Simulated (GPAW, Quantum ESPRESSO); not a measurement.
The Al K edge of atom 2 in AlWO4 (Cmmm), with 6 O at 1.89 Å (octahedral, site symmetry mmm), was computed in 2 ways: excited-electron core hole (neutral cell) and no core hole. Program and functional: Quantum ESPRESSO XSpectra, LDA, without spin-orbit coupling, Lorentzian half width 0.3 eV up to 4 eV, rising linearly to 2.5 eV at 25 eV; cells of 6 and 30 atoms (the run without a hole in the smaller).

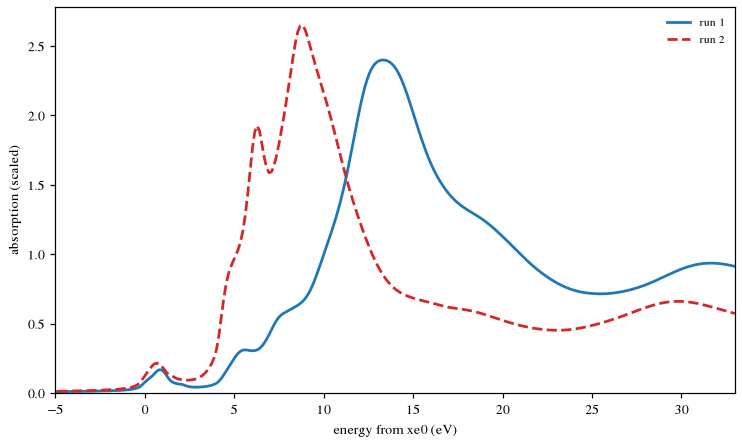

Each run is counted from its own lowest empty level or Fermi level and scaled to a mean of 1 over its first 20 eV.

Question: Which run is which?

Run 1: no core hole (area from −2 to 6 eV 0.8, main maxima 0.8 eV (0.17) and 13.4 eV (2.40)). Run 2: excited-electron core hole (neutral cell) (area from −2 to 6 eV 2.6, main maxima 0.7 eV (0.21), 6.3 eV (1.93) and 8.8 eV (2.65)). With each curve scaled to its own mean, the area from −2 to 6 eV with the hole is 2.6 against 0.8, and the centre of weight from −1 to 20 eV moves by -3.3 eV: the hole pulls the absorber's empty states down.

Wall times in the study that this comes from, which may hold more runs than are used here (LDA, AlWO4, cutoff 50 Ry), on shared hosts:

| program | run | atoms | k-mesh | core hole | hardware | wall time |
| --- | --- | --- | --- | --- | --- | --- |
| Quantum ESPRESSO's pw.x | SCF | 6 | 6×6×9 | – | 4 MPI ranks of Arm Neoverse V1 | 25 s |
| Quantum ESPRESSO's xspectra.x | a stored spectrum broadened anew | 6 | 7×7×10 | – | 1 thread of Arm Neoverse V1 | 17 s |
| Quantum ESPRESSO's pw.x | SCF | 30 | 4×4×4 | XCH | 4 MPI ranks of Arm Neoverse V1 | 9.4 min |
| Quantum ESPRESSO's xspectra.x | a stored spectrum broadened anew | 30 | 5×5×5 | XCH | 1 thread of Arm Neoverse V1 | 7.3 s |

Each time is that of one step. Some steps read the files of earlier runs, which need not all be listed here.

[Hosts, paths, dates, database ids (printed as entryN), source tags and the programs' standing remarks are cut or masked in the printed files.]

[Lists of maxima count a maximum above −3 eV only where it reaches 4 % of the highest in the window and stands out from its surroundings by 2 % of it (1.5 % where it reaches 55 %); shoulders and weaker maxima are passed over, and of the rest the first, up to two pre-edge ones and the few strongest are named.]

[This study's Quantum ESPRESSO runs used version 7.5.]
